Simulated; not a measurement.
**Run report: Ga, single-point calculation**

The run: single-point calculation of Ga (I4/mmm, 8 atoms in the cell). Method and program: DFT PBE, scalar-relativistic, plane waves, PAW, no spin polarisation.

The structure derives from an entry of the Crystallography Open Database. It belongs to a series of runs on one base structure; here: the host in the larger cell, on the changed cell's mesh. Figures and captions count atoms from 1; the log counts them from 0 in places.

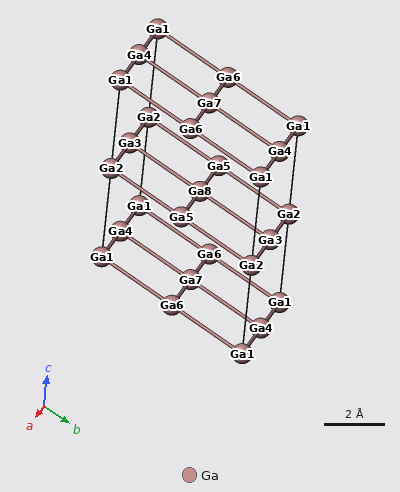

Fig. 1: The input geometry (ball-and-stick view of the reduced cell, seen slightly off an axis; atoms are numbered from 1 in the order of the input).

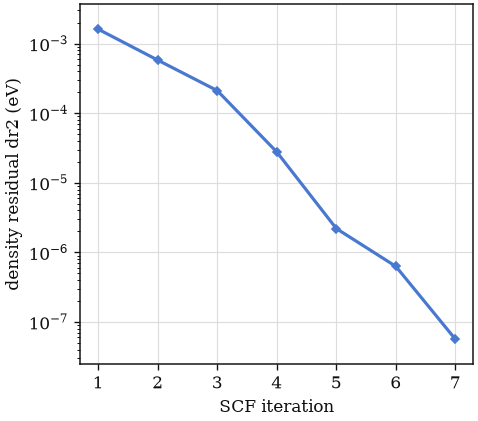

Fig. 2: Convergence of the self-consistent field: density residual dr2 against the SCF iteration. The residual falls at every step.

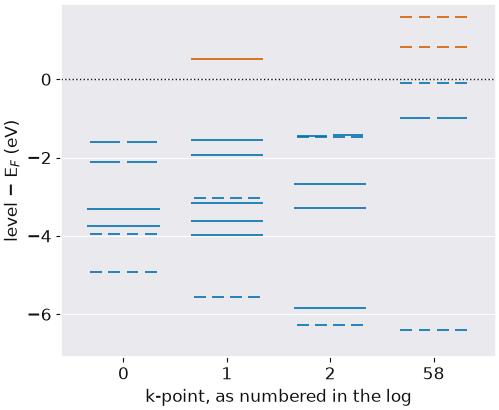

Fig. 3: Kohn–Sham levels near the Fermi level (dotted) at the few k-points that the log prints; levels within 0.02 eV of each other stand side by side. The system is metallic on the full mesh.

The input that produced these results follows, with the program's output.

The input
```yaml
crystal:
  lattice:
    - [-2.8856736918, 2.8856736918, 4.5332308893]
    - [2.8856736918, -2.8856736918, 4.5332308893]
    - [2.8856736918, 2.8856736918, -4.5332308893]
  atoms:
    - { symbol: Ga, position: [0.0, 0.0, 0.0] }
    - { symbol: Ga, position: [0.0, 0.0, 0.5] }
    - { symbol: Ga, position: [0.0, 0.5, 0.0] }
    - { symbol: Ga, position: [0.0, 0.5, 0.5] }
    - { symbol: Ga, position: [0.5, 0.0, 0.0] }
    - { symbol: Ga, position: [0.5, 0.0, 0.5] }
    - { symbol: Ga, position: [0.5, 0.5, 0.0] }
    - { symbol: Ga, position: [0.5, 0.5, 0.5] }
basis:
  ecutwfc: 420
kpoints:
  mp_grid: { grid: [8, 8, 8] }
hamiltonian:
  xc: pbe
scf:
  occupations: { method: gaussian, width: 0.1 }
output:
  forces: true
  stress: true
  eigenvalues: true
```

Command:
```bash
dft run input.yaml --threads 2 --pin off --max-ram 5120MiB --backend cpu --events-out ev --progress --plain --runs-dir out
```

Log
```
Engine: dft, aarch64-unknown-linux-gnu
Pseudopotentials: kind: paw
Pseudopotential: Ga, paw, valence charge 13, recommended cutoff 420 eV (normal), Ga.paw
Functional definition: PBE
  parameter kappa = 0.804
  parameter beta = 0.06672455060314922
  exchange = pbe_x(kappa = kappa, mu = beta*pi^2/3)
  correlation = pbe_c(beta = beta)
Crystal: 8 atoms, lattice volume = 150.995 Å³
Basis set: ecut = 420 eV, 2951 PW (Γ), exchange–correlation on 90×90×90 points (8 copies of the dense FFT grid, shifted against one another)
Bands: 63, of which v1, the nominal top of the filled ones, is band 52 counted from 1 (51 counted from 0)
Symmetry: 128 space group operations
Space group: I4/mmm (ITA 139), of the structure as read, at distance tolerance 5.3e-5 Å
k-points: 59 of 512
Non-local potential: Ga, projectors of the file, l = 0: 2, l = 1: 2, l = 2: 3, l = 3: 1
PAW form: soft (Blöchl's): semilocal exchange-correlation on the pseudo side does not see the compensation charge
PAW one-centre angular grid: Ga, 590 points (default); XC on 64 Gauss nodes
Initial density: superposition of atomic densities (neutral atoms: chi_scale 0, normalization atom), corrected by the library's trained network
Initial wavefunctions: pseudopotential atomic-orbital guess
Functional: x = pbe(κ = 0.804, μ = 0.2195149727645171), c = pbe(β = 0.06672455060314922)
SCF iter   1: F=—  HF=-30264.031680 eV  |F-HF|=—  |Δ(HF+E_count)|=         —  Δρ=1.74e-3  dr2=1.61e-3  ethr=1.77e-3  ⟨swp⟩=5.5  Hψ=12448  notcnv=0  defer=17
preconditioner: auto → Resta (q_TF=auto, 2.564 Å⁻¹)  ε∞=4.9  [insulator: Δε(μ)=0.110 eV  Ē_g=15.525 eV  σ=0.100 eV  W_gap=0.56  n_scr=50 (ndim 8)  ℏωp=30.8 eV  f_vac=0.000  D(μ)=1.44/eV (n_scr^D=8)  ε∞_Penn≈4.9]
SCF iter   2: F=—  HF=-30264.028715 eV  |F-HF|=—  |Δ(HF+E_count)|=   2.96e-3  Δρ=6.19e-4  dr2=5.79e-4  ethr=1.55e-6  ⟨swp⟩=2.0  Hψ=6809  notcnv=0  defer=31
SCF iter   3: F=—  HF=-30264.028384 eV  |F-HF|=—  |Δ(HF+E_count)|=   3.31e-4  Δρ=3.99e-4  dr2=2.11e-4  ethr=5.56e-7  ⟨swp⟩=2.0  Hψ=5822  notcnv=0  defer=14
automatic band count: iteration 3 solves 62 bands in place of 63: the levels show a gap, and the empty bands left out lie too high to hold charge; the band table lists the bands solved (type scf.n_extra_bands for more)
SCF iter   4: F=—  HF=-30264.028463 eV  |F-HF|=—  |Δ(HF+E_count)|=   7.92e-5  Δρ=2.05e-4  dr2=2.77e-5  ethr=2.03e-7  ⟨swp⟩=2.0  Hψ=6536  notcnv=0  defer=14
SCF iter   5: F=—  HF=-30264.028425 eV  |F-HF|=—  |Δ(HF+E_count)|=   3.87e-5  Δρ=5.75e-5  dr2=2.20e-6  ethr=2.66e-8  ⟨swp⟩=2.0  Hψ=5822  notcnv=0  defer=14
SCF iter   6: F=—  HF=-30264.028425 eV  |F-HF|=—  |Δ(HF+E_count)|=   1.01e-7  Δρ=2.87e-5  dr2=6.29e-7  ethr=2.12e-9  ⟨swp⟩=2.0  Hψ=6492  notcnv=0  defer=14
SCF iter   7: F=-30264.028424 eV  HF=-30264.028424 eV  |F-HF|=1.16e-7  |Δ(HF+E_count)|=   4.06e-7  Δρ=8.46e-6  dr2=5.65e-8  ethr=9.62e-11  ⟨swp⟩=6.7  Hψ=16466  notcnv=0
SCF 1 converged in 7 iterations: F = -30264.028424 eV  dr2 = 5.65e-8
  greatest PAW one-centre occupation: 0.994 electrons in one spin orbital (limit 2), on the Ga atom at site 7 (counted from 0), in its partial waves of l = 2
SCF converged after 7 iterations
Free energy (F): -30264.028424 eV
Harris-Foulkes:  -30264.028424 eV  (|F-HF|=1.16e-7)
Internal energy: -30264.021224 eV  (E = F + TS)
E sigma→0 (E₀):  -30264.024824 eV
Entropy (-TS):   -0.007200 eV (-0.900 meV/atom)
Fermi energy:    9.730668 eV
--- Per-component energies (eV) ---
  E_band       = -280.826013
  E_kinetic    = 916.445986
  E_local      = -14259.817102  (includes V_loc(G=0)·N_el)
  E_nonlocal   = 3377.419957
  E_hartree    = 6697.409055
  E_xc         = -555.077742
  E_vxc        = -464.987269  (∫ρ·V_xc dr)
  E_paw        = -15883.899392  (= ΣΔE_a)
  E_vpaw       = -3244.665885  (= ΣTr[D̂ρ^β])
  E_aug_tail   = -0.000889  (compensation charges beyond the density's cutoff)
  E_ewald      = -10556.501097
  E_smearing   = -0.007200  (= −TS)
  E_closure    = -0.000000  (closes the sum)
  Σ components = -30264.028424   (vs F -30264.028424, Δ=0.00e0)
--- Forces (eV/Å), atoms counted from 1 ---
  atom   1  Ga     0.00000000     0.00000000     0.00000000
  atom   2  Ga     0.00000000     0.00000000     0.00000000
  atom   3  Ga     0.00000000    -0.00000000     0.00000000
  atom   4  Ga     0.00000000    -0.00000000     0.00000000
  atom   5  Ga     0.00000000    -0.00000000     0.00000000
  atom   6  Ga     0.00000000    -0.00000000     0.00000000
  atom   7  Ga     0.00000000    -0.00000000    -0.00000000
  atom   8  Ga     0.00000000    -0.00000000     0.00000000
  max |Σ_I F_I| component: 7.15e-29 eV/Å
--- Stress (GPa, compression-positive) ---
       -0.103727       0.000000      -0.000000
        0.000000      -0.103727       0.000000
       -0.000000       0.000000       0.485340
  P = ⅓ Tr σ = 0.0926 GPa (0.926 kbar)
--- Band table (eV; the first three rows and the last of 59) ---
  k-point 0: bands = ["-5.3557", "-5.3203", "-5.3203", "-5.2842", "-5.2831", "-5.2831", "-5.2458", "-5.2458", "-5.2458", "-5.2458", "-5.2348", "-5.2085", "-5.2085", "-5.2085", "-5.2085", "-5.1348", "-5.1348", "-5.1214", "-5.1214", "-5.1214", "-5.1214", "-5.1066", "-4.9987", "-4.9622", "-4.9622", "-4.9622", "-4.9622", "-4.9608", "-4.9608", "-4.9591", "-4.9591", "-4.9401", "-4.9315", "-4.9315", "-4.9298", "-4.9298", "-4.9298", "-4.9298", "-4.8709", "-4.8709", "-1.3202", "4.8019", "4.8019", "4.8019", "4.8019", "5.7761", "5.7761", "5.7761", "5.7761", "5.9921", "6.4193", "7.6303", "7.6303", "8.1200", "8.1200", "13.7618", "13.7618", "14.5755", "14.5755", "15.8554", "15.8554", "17.5794"]
  k-point 1: bands = ["-5.3400", "-5.3132", "-5.3082", "-5.2729", "-5.2717", "-5.2709", "-5.2367", "-5.2367", "-5.2367", "-5.2367", "-5.2222", "-5.2003", "-5.2003", "-5.2003", "-5.2003", "-5.1418", "-5.1289", "-5.1216", "-5.1216", "-5.1216", "-5.1216", "-5.1026", "-5.0045", "-4.9700", "-4.9700", "-4.9700", "-4.9700", "-4.9679", "-4.9666", "-4.9655", "-4.9580", "-4.9496", "-4.9484", "-4.9393", "-4.9393", "-4.9393", "-4.9393", "-4.9325", "-4.8926", "-4.8861", "-1.1771", "4.1587", "4.1587", "4.1587", "4.1587", "5.7421", "6.1061", "6.5826", "6.7029", "6.7029", "6.7029", "6.7029", "7.7962", "8.1827", "10.2362", "12.9539", "13.5058", "13.9258", "14.7291", "14.7869", "14.9871", "17.7338"]
  k-point 2: bands = ["-5.2942", "-5.2928", "-5.2727", "-5.2428", "-5.2413", "-5.2368", "-5.2128", "-5.2128", "-5.2128", "-5.2128", "-5.1859", "-5.1789", "-5.1789", "-5.1789", "-5.1789", "-5.1617", "-5.1189", "-5.1189", "-5.1189", "-5.1189", "-5.1117", "-5.0942", "-5.0206", "-4.9993", "-4.9917", "-4.9917", "-4.9917", "-4.9917", "-4.9876", "-4.9874", "-4.9789", "-4.9717", "-4.9663", "-4.9663", "-4.9663", "-4.9663", "-4.9550", "-4.9528", "-4.9355", "-4.9289", "-0.7459", "3.4616", "3.4616", "3.4616", "3.4616", "3.8859", "6.4447", "7.0668", "8.2485", "8.2485", "8.2485", "8.2485", "8.2879", "8.3027", "11.7277", "11.8301", "12.7410", "13.1034", "13.5469", "14.4136", "15.1864", "16.7382"]
  k-point 58: bands = ["-5.2952", "-5.2952", "-5.2185", "-5.2185", "-5.2140", "-5.2140", "-5.2140", "-5.2140", "-5.1859", "-5.1859", "-5.1720", "-5.1720", "-5.1720", "-5.1720", "-5.1497", "-5.1497", "-5.1497", "-5.1497", "-5.0617", "-5.0617", "-5.0617", "-5.0617", "-5.0356", "-5.0356", "-5.0356", "-5.0356", "-5.0223", "-5.0223", "-5.0223", "-5.0223", "-5.0176", "-5.0176", "-4.9997", "-4.9997", "-4.9997", "-4.9997", "-4.9694", "-4.9694", "-4.8709", "-4.8709", "0.5596", "0.5596", "3.3285", "3.3285", "3.3285", "3.3285", "8.7477", "8.7477", "9.6406", "9.6406", "9.6406", "9.6406", "10.5452", "10.5452", "10.5452", "10.5452", "11.3258", "11.3258", "11.3258", "11.3258", "11.7042", "11.7042"]
```

Results in brief

```csv
quantity,value
outcome,converged
space group (tolerance 0.01 Å),I4/mmm (139)
electrons treated,104
free energy,−30264.0284 eV
Fermi energy,9.731 eV
gap on the k-point mesh,none (metallic)
pressure,0.09 GPa
largest force (length of the vector),under 0.001 eV/Å
hardware,"2 threads of Arm Neoverse V2, 24 GiB of memory available, shared host"
wall time,12 s (CPU time 25 s)
peak memory,0.7 GiB
```
